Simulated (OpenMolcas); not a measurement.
# Run report: Ti³⁺, multiconfigurational calculation

Ti³⁺, among 6 point charges of −2 e at 2.07 Å, octahedron (Oh), whose field is part of the energies. Computed at this level: state-averaged CASSCF, active space 1 electron in the shell 3d, basis ANO-RCC-VTZP, DKH2 scalar Hamiltonian, spin-orbit coupling by RASSI with atomic mean-field integrals (OpenMolcas).

Input file:
```
&GATEWAY
Coord
1

Ti 0.0 0.0 0.0
Basis=ANO-RCC-VTZP
Group=XYZ
NoMove
AngMom=0.0 0.0 0.0
AMFI
XField
3 Angstrom 0
2.070000 0.000000 0.000000 -2.000000
0.000000 2.070000 0.000000 -2.000000
0.000000 0.000000 2.070000 -2.000000
&SEWARD
&RASSCF
FileOrb=start.orb
Symmetry=1
Spin=2
nActEl=1 0 0
Inactive=3 6
Ras2=5 0
CIRoot=5 5 1
SDav=5
CIMx=300
Iter=120 100
PrWF=0.3
OrbListing=Nothing
MaxOrb=0
>>> COPY $Project.JobIph JOB001
&RASSI
NrOfJobIphs=1 5
1 2 3 4 5
IphNames
JOB001
EJob
SpinOrbit
DIPRint=1.0
SOCoupling=1000.0
Subsets=2
Property=9
'ANGMOM' 1 'ANGMOM' 2 'ANGMOM' 3 'MLTPL  1' 1 'MLTPL  1' 2 'MLTPL  1' 3
'AMFI' 1 'AMFI' 2 'AMFI' 3
SOProperty=3
'ANGMOM' 1 'ANGMOM' 2 'ANGMOM' 3
```

The file start.orb holds starting orbitals from an earlier step. A driver script formed the levels outside the program, from RASSI's spin-orbit matrix and the active-space energies, averaged over the components of each term or state.

Command:
```bash
OMP_NUM_THREADS=1 MOLCAS_MEM=1689 MOLCAS_PROJECT=a pymolcas a.inp > a.log  # once for each step of the input, in one work folder
```

Output (extracts):
```
--- SEWARD ---
Basis set label: TI.ANO-RCC...6S5P3D2F1G.

      Electronic valence basis set:
      ------------------
      Associated Effective Charge  22.000000 au
      Associated Actual Charge     22.000000 au
      Nuclear Model: Point charge

      Shell  nPrim  nBasis  Cartesian Spherical Contaminant
         s      21       6        X
         p      15       5        X
         d      10       3                 X
         f       6       2                 X
         g       4       1                 X
                  Relativistic Douglas-Kroll-Hess integrals:
                    - DKH order of Hamiltonian: 2
                    - DKH order of Properties : 0
                  Atomic mean-field integrals
--- RASSCF ---
Wave function specifications:
      -----------------------------

      Number of closed shell electrons          18
      Number of electrons in active shells       1
      Max number of holes in RAS1 space          0
      Max nr of electrons in RAS3 space          0
      Number of inactive orbitals                9
      Number of active orbitals                  5
      Number of secondary orbitals              45
      Spin quantum number                      0.5
      State symmetry                             1
Orbital specifications:
      -----------------------

      Symmetry species                           1   2
                                                ag  au
      Frozen orbitals                            0   0
      Inactive orbitals                          3   6
      Active orbitals                            5   0
      RAS1 orbitals                              0   0
      RAS2 orbitals                              5   0
      RAS3 orbitals                              0   0
      Secondary orbitals                        22  23
      Deleted orbitals                           0   0
      Number of basis functions                 30  29
      Number of CSFs                             5
      Number of root(s) required                 5
      Iter CI   SX   CI       RASSCF       Energy    max ROT     max BLB   max BLB  Level Ln srch  Step   QN
          iter iter root      energy       change     param      element    value   shift minimum  type update
 Nr of preliminary CI iterations:   1
        1   1   10    0  -860.20953040    0.00E+00  -2.08E-01*   4  10 2 -2.34E-01*  0.43   0.00    SX    NO
        2   1   10    0  -860.28543391   -7.59E-02* -3.85E-02    3  11 1 -5.13E-02*  0.53   0.00    SX    NO
        3   1    9    0  -860.28818149   -2.75E-03* -1.12E-02    3  11 1 -5.49E-03*  0.53   0.00    SX    NO
        4   1    8    0  -860.28836213   -1.81E-04*  3.35E-03    3  11 1 -2.57E-03*  0.53   0.00    SX    NO
        5   1    7    0  -860.28837886   -1.67E-05*  1.58E-03    6  12 2  6.67E-04*  0.53   1.48    LS   YES
        6   1    7    0  -860.28838080   -1.94E-06*  2.24E-04    6  15 2  3.38E-04*  0.54   1.01    QN   YES
        7   1    7    0  -860.28838094   -1.42E-07*  6.36E-05    6   9 2 -6.48E-05   0.54   1.24    QN   YES
        8   1    4    0  -860.28838095   -1.00E-08  -3.71E-06    6   9 2 -4.11E-06   0.54   1.01    QN   YES
      Convergence after  8 iterations
        9   1    4    0  -860.28838095   -3.08E-11  -3.71E-06    3  10 1 -9.02E-07   0.54   1.01    QN   YES
      Natural orbitals and occupation numbers for root  1
      sym 1:   1.000000  -0.000000   0.000000  -0.000000   0.000000
      Natural orbitals and occupation numbers for root  2
      sym 1:   0.000000   1.000000   0.000000   0.000000   0.000000
      Natural orbitals and occupation numbers for root  3
      sym 1:   0.000000   1.000000   0.000000   0.000000   0.000000
::    RASSCF root number  1 Total energy:   -860.29961787
::    RASSCF root number  2 Total energy:   -860.29961787
::    RASSCF root number  3 Total energy:   -860.29961787
::    RASSCF root number  4 Total energy:   -860.27152557
::    RASSCF root number  5 Total energy:   -860.27152557
--- RASSI ---
SPIN-FREE ENERGIES:
  (Shifted by EMIN (a.u.) =       -860.2996178727)

 SF State       Relative EMIN(au)   Rel lowest level(eV)    D:o, cm**(-1)      L_eff

     1             0.0000000000        0.0000000000              0.0000         2.0
     2             0.0000000000        0.0000000000              0.0000         2.0
     3             0.0000000000        0.0000000000              0.0000         2.0
     4             0.0280923035        0.7644305212           6165.5480         2.0
     5             0.0280923035        0.7644305212           6165.5480         2.0
     Dipole printing threshold changed to   1.00000000E+00
Eigenvalues of complex Hamiltonian:
   -----------------------------------
  (Shifted by EMIN (a.u.) =       -860.2996178727)

 SO State       Relative EMIN(au)   Rel lowest level(eV)    D:o, cm**(-1)     J-value

     1            -0.0003515810        0.0000000000              0.0000         1.7
     2            -0.0003515810        0.0000000000              0.0000         1.6
     3            -0.0003515810        0.0000000000              0.0000         1.4
     4            -0.0003515810        0.0000000000              0.0000         1.3
     5             0.0006545833        0.0273791250            220.8275         2.0
     6             0.0006545833        0.0273791250            220.8275         2.0
     7             0.0281165929        0.7746584755           6248.0420         2.1
     8             0.0281165929        0.7746584755           6248.0420         2.1
     9             0.0281165929        0.7746584755           6248.0420         1.2
    10             0.0281165929        0.7746584755           6248.0420         1.2
Weights of the five most important spin-orbit-free states for each spin-orbit state.

 SO State  Total energy (au)           Spin-free states, spin, and weights
 -------------------------------------------------------------------------------------------------------
    1        -0.000352       3 0.5  0.6661    2 0.5  0.1666    1 0.5  0.1664    5 0.5  0.0006    4 0.5  0.0002
    2        -0.000352       2 0.5  0.5240    1 0.5  0.2542    3 0.5  0.2209    5 0.5  0.0005    4 0.5  0.0003
    3        -0.000352       3 0.5  0.4452    1 0.5  0.4117    2 0.5  0.1423    4 0.5  0.0005    5 0.5  0.0003
    4        -0.000352       1 0.5  0.4999    2 0.5  0.4992    4 0.5  0.0006    5 0.5  0.0002    3 0.5  0.0000
    5         0.000655       1 0.5  0.3333    3 0.5  0.3333    2 0.5  0.3333    5 0.5  0.0000    4 0.5  0.0000
    6         0.000655       1 0.5  0.3333    2 0.5  0.3333    3 0.5  0.3333    4 0.5  0.0000    5 0.5  0.0000
    7         0.028117       5 0.5  0.9991    3 0.5  0.0004    2 0.5  0.0004    1 0.5  0.0000    4 0.5  0.0000
    8         0.028117       5 0.5  0.9991    3 0.5  0.0004    2 0.5  0.0004    1 0.5  0.0000    4 0.5  0.0000
    9         0.028117       4 0.5  0.9991    1 0.5  0.0006    2 0.5  0.0001    3 0.5  0.0001    5 0.5  0.0000
   10         0.028117       4 0.5  0.9991    1 0.5  0.0006    2 0.5  0.0001    3 0.5  0.0001    5 0.5  0.0000
 -------------------------------------------------------------------------------------------------------
```

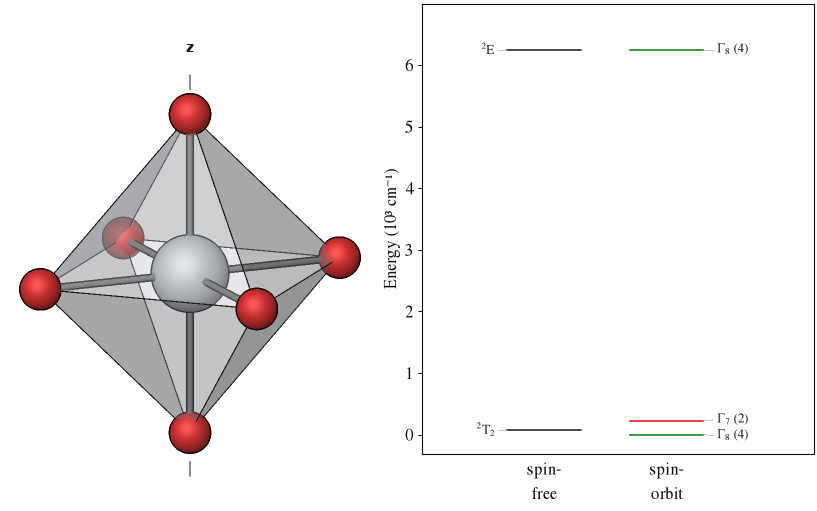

Ti³⁺ (3d) among 6 point charges of −2 e at 2.07 Å, arranged as: octahedron (Oh), with its levels. Labels give the representation in O, Td, D4 or D3 as the site allows (double group for half-integer spin) where it could be assigned and, in brackets, the degeneracy; spin-free states, where drawn, share the zero of the spin-orbit levels. The ground level is Γ₈, 4-fold degenerate, 100 % from states of spin multiplicity 2. The next level lies at 221 cm⁻¹ (Γ₇). The lowest spin-free state is ²T₂, from the free-ion D term; of the same spin there follows at 6,170 cm⁻¹ (²E) above it. A ligand-field fit to the spin-free states gives |10Dq| = 6,170 cm⁻¹.

Results in brief:

- outcome: converged
- energy of the lowest spin-free term: −860.29962 hartree
- energy of the lowest spin-orbit level: −860.29997 hartree
- largest spread among components of a term: 0.0 cm⁻¹
- hardware: 1 thread of Arm Neoverse V2, 24 GiB of memory available, shared host
- wall time: 1.5 s

Notes:

To bear in mind: point charges lack covalency, field too small at true ligand charges.
